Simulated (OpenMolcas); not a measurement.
# Ni³⁺: multiconfigurational calculation

Ni³⁺, among 6 point charges of −1.5 e at 1.99 Å, tetragonal octahedron (D4h), axial distortion 1.04, whose field is part of the energies. Computed at this level: state-averaged SS-CASPT2, IPEA shift 0.25, imaginary shift 0.1 hartree, closed shells 3s 3p correlated, active space 7 electrons in the shell 3d, basis ANO-RCC-VDZP, DKH2 scalar Hamiltonian, spin-orbit coupling by RASSI with atomic mean-field integrals (OpenMolcas).

### The input
```
&GATEWAY
Coord
1

Ni 0.0 0.0 0.0
Basis=ANO-RCC-VDZP
Group=XYZ
NoMove
AngMom=0.0 0.0 0.0
AMFI
XField
3 Angstrom 0
1.990000 0.000000 0.000000 -1.500000
0.000000 1.990000 0.000000 -1.500000
0.000000 0.000000 2.069600 -1.500000
&SEWARD
&RASSCF
FileOrb=start.orb
Symmetry=1
Spin=4
nActEl=7 0 0
Inactive=3 6
Ras2=5 0
CIRoot=10 10 1
SDav=10
CIMx=300
Iter=120 100
PrWF=0.3
OrbListing=Nothing
MaxOrb=0
>>> COPY $Project.JobIph JOB001
&RASSCF
FileOrb=start.orb
Symmetry=1
Spin=2
nActEl=7 0 0
Inactive=3 6
Ras2=5 0
CIRoot=40 40 1
SDav=40
CIMx=300
Iter=120 100
PrWF=0.3
OrbListing=Nothing
MaxOrb=0
>>> COPY $Project.JobIph JOB002
&RASSI
NrOfJobIphs=2 10 40
1 2 3 4 5 6 7 8 9 10
1 2 3 4 5 6 7 8 9 10 11 12 13 14 15 16 17 18 19 20 21 22 23 24 25 26 27
28 29 30 31 32 33 34 35 36 37 38 39 40
IphNames
JOB001
JOB002
EJob
SpinOrbit
DIPRint=1.0
SOCoupling=1000.0
Subsets=2
Property=9
'ANGMOM' 1 'ANGMOM' 2 'ANGMOM' 3 'MLTPL  1' 1 'MLTPL  1' 2 'MLTPL  1' 3
'AMFI' 1 'AMFI' 2 'AMFI' 3
SOProperty=3
'ANGMOM' 1 'ANGMOM' 2 'ANGMOM' 3
>>> COPY JOB001 $Project.JobIph
&CASPT2
Multistate=10 1 2 3 4 5 6 7 8 9 10
NoMult
Frozen=2 3
IPEA=0.25
Imaginary=0.1
MaxIter=60
WThr=0.0 0.3 0.05
PrWF=0.5
NoMix
>>> COPY JOB002 $Project.JobIph
&CASPT2
Multistate=40 1 2 3 4 5 6 7 8 9 10 11 12 13 14 15 16 17 18 19 20 21 22
23 24 25 26 27 28 29 30 31 32 33 34 35 36 37 38 39 40
NoMult
Frozen=2 3
IPEA=0.25
Imaginary=0.1
MaxIter=60
WThr=0.0 0.3 0.05
PrWF=0.5
NoMix
```

The file start.orb holds starting orbitals from an earlier step. A driver script formed the levels outside the program, from RASSI's spin-orbit matrix and the CASPT2 energies (for multi-state variants, the effective Hamiltonian), averaged over the components of each term or state. The log and the time are those of the CASPT2 step.

Hardware: 1 CPU thread, shared host.

Command:
```bash
OMP_NUM_THREADS=1 MOLCAS_MEM=1689 MOLCAS_PROJECT=a pymolcas a.inp > a.log  # once for each step of the input, in one work folder
```

### Log (extracts)
```
--- CASPT2 ---
Orbital specifications:
      -----------------------

      Symmetry species                           1   2
                                                ag  au
      Frozen orbitals                            2   3
      Inactive orbitals                          1   3
      Active orbitals                            5   0
      Secondary orbitals                         7  13
      Deleted orbitals                           0   0
      Number of basis functions                 15  19
Type of calculation                        SS-CASPT2
      Fock operator                              state-specific
      IPEA shift                                 0.25
      Real shift                                 0.00
      Imaginary shift                            0.10
      The input orbitals will be transformed to quasi-canonical
Reference energy:       -1524.0477706500
      E2 (Non-variational):      -0.3688326172
      Shift correction:          -0.0000821941
      E2 (Variational):          -0.3689148113
      Total energy:           -1524.4166854613
      Residual norm:              0.0000002477
      Reference weight:           0.95214
      Contributions to the CASPT2 correlation energy
      Active & Virtual Only:         -0.1472256614
      One Inactive Excited:          -0.1647425300
      Two Inactive Excited:          -0.0568644259
Reference energy:       -1524.0467037040
      E2 (Non-variational):      -0.3693369009
      Shift correction:          -0.0000829786
      E2 (Variational):          -0.3694198795
      Total energy:           -1524.4161235834
      Residual norm:              0.0000002508
      Reference weight:           0.95196
      Contributions to the CASPT2 correlation energy
      Active & Virtual Only:         -0.1474430986
      One Inactive Excited:          -0.1649695532
      Two Inactive Excited:          -0.0569242491
::    CASPT2 Root  1     Total energy:  -1524.41668546
::    CASPT2 Root  2     Total energy:  -1524.41612358
::    CASPT2 Root  3     Total energy:  -1524.41612358
::    CASPT2 Root  4     Total energy:  -1524.40367369
::    CASPT2 Root  5     Total energy:  -1524.40578013
::    CASPT2 Root  6     Total energy:  -1524.40578013
::    CASPT2 Root  7     Total energy:  -1524.39007156
::    CASPT2 Root  8     Total energy:  -1524.32590148
::    CASPT2 Root  9     Total energy:  -1524.32590150
::    CASPT2 Root 10     Total energy:  -1524.31968073
--- CASPT2 ---
Orbital specifications:
      -----------------------

      Symmetry species                           1   2
                                                ag  au
      Frozen orbitals                            2   3
      Inactive orbitals                          1   3
      Active orbitals                            5   0
      Secondary orbitals                         7  13
      Deleted orbitals                           0   0
      Number of basis functions                 15  19
Type of calculation                        SS-CASPT2
      Fock operator                              state-specific
      IPEA shift                                 0.25
      Real shift                                 0.00
      Imaginary shift                            0.10
      The input orbitals will be transformed to quasi-canonical
Reference energy:       -1523.9488851816
      E2 (Non-variational):      -0.3755033606
      Shift correction:          -0.0000834379
      E2 (Variational):          -0.3755867985
      Total energy:           -1524.3244719801
      Residual norm:              0.0000001535
      Reference weight:           0.95128
      Contributions to the CASPT2 correlation energy
      Active & Virtual Only:         -0.1492656860
      One Inactive Excited:          -0.1680035978
      Two Inactive Excited:          -0.0582340769
Reference energy:       -1523.9469659296
      E2 (Non-variational):      -0.3758246109
      Shift correction:          -0.0000837720
      E2 (Variational):          -0.3759083829
      Total energy:           -1524.3228743125
      Residual norm:              0.0000001652
      Reference weight:           0.95115
      Contributions to the CASPT2 correlation energy
      Active & Virtual Only:         -0.1493869414
      One Inactive Excited:          -0.1681303285
      Two Inactive Excited:          -0.0583073410
::    CASPT2 Root  1     Total energy:  -1524.32447198
::    CASPT2 Root  2     Total energy:  -1524.32287431
::    CASPT2 Root  3     Total energy:  -1524.32278021
::    CASPT2 Root  4     Total energy:  -1524.32250437
::    CASPT2 Root  5     Total energy:  -1524.32250437
::    CASPT2 Root  6     Total energy:  -1524.32209122
::    CASPT2 Root  7     Total energy:  -1524.32094529
::    CASPT2 Root  8     Total energy:  -1524.32094529
::    CASPT2 Root  9     Total energy:  -1524.31867322
::    CASPT2 Root 10     Total energy:  -1524.29837089
::    CASPT2 Root 11     Total energy:  -1524.29837089
::    CASPT2 Root 12     Total energy:  -1524.30259708
::    CASPT2 Root 13     Total energy:  -1524.29129251
::    CASPT2 Root 14     Total energy:  -1524.28876794
::    CASPT2 Root 15     Total energy:  -1524.28876794
::    CASPT2 Root 16     Total energy:  -1524.28591815
::    CASPT2 Root 17     Total energy:  -1524.28875446
::    CASPT2 Root 18     Total energy:  -1524.28875446
::    CASPT2 Root 19     Total energy:  -1524.28464083
::    CASPT2 Root 20     Total energy:  -1524.28634230
::    CASPT2 Root 21     Total energy:  -1524.28198552
::    CASPT2 Root 22     Total energy:  -1524.28198552
::    CASPT2 Root 23     Total energy:  -1524.27882088
::    CASPT2 Root 24     Total energy:  -1524.28577379
::    CASPT2 Root 25     Total energy:  -1524.28428473
::    CASPT2 Root 26     Total energy:  -1524.28114195
::    CASPT2 Root 27     Total energy:  -1524.28114195
::    CASPT2 Root 28     Total energy:  -1524.28024171
::    CASPT2 Root 29     Total energy:  -1524.20746380
::    CASPT2 Root 30     Total energy:  -1524.20746380
```

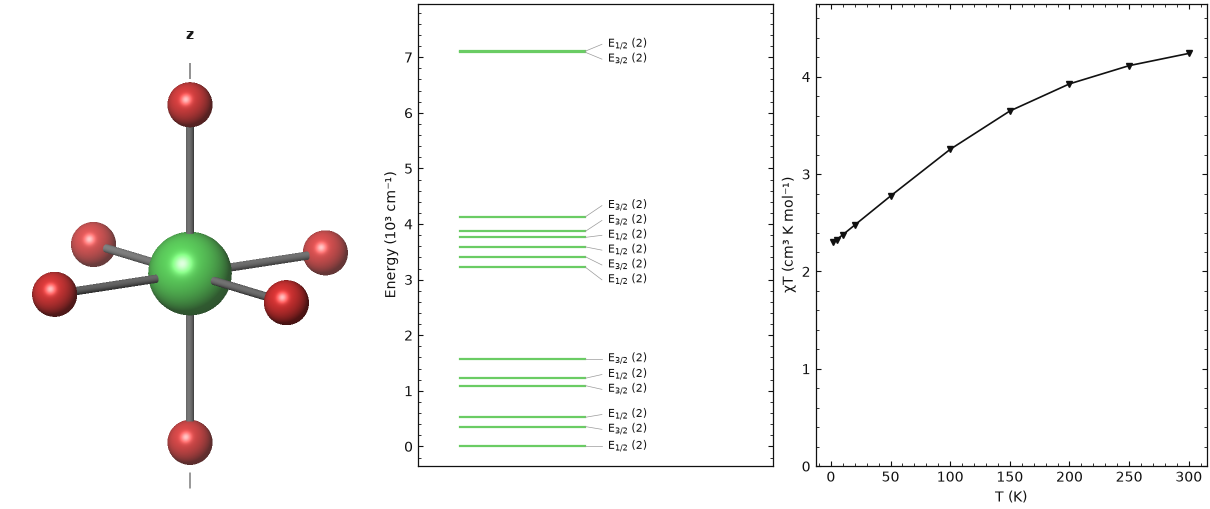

Fig. 1: Ni³⁺ (3d⁷) among 6 point charges of −1.5 e at 1.99 Å, arranged as: tetragonal octahedron (D4h), axial distortion 1.04, with its levels and susceptibility. Labels give the representation in O, Td, D4 or D3 as the site allows (double group for half-integer spin) where it could be assigned and, in brackets, the degeneracy; spin-free states, where drawn, share the zero of the spin-orbit levels. Powder susceptibility by Van Vleck's formula. The ground level is E₁/₂, a Kramers doublet, 100 % from states of spin multiplicity 4. Its principal g values are 3.16, 5.61 and 5.61, easy-plane. The next level lies at 357 cm⁻¹ (E₃/₂). χT is 2.30 cm³ K mol⁻¹ at 2 K and 4.24 at 300 K, an effective moment of 5.82 μB.

### Summary

- outcome: converged
- energy of the lowest spin-free term: −1524.41669 hartree
- energy of the lowest spin-orbit level: −1524.42135 hartree
- CASPT2 correlation energy: −0.3689 hartree
- largest spread among components of a term: 0.0 cm⁻¹
- lowest reference weight: 0.946
- wall time: 2.6 s

### Notes

To bear in mind: point charges lack covalency, field too small at true ligand charges; small active space favours high spin, ground spin may be wrong.
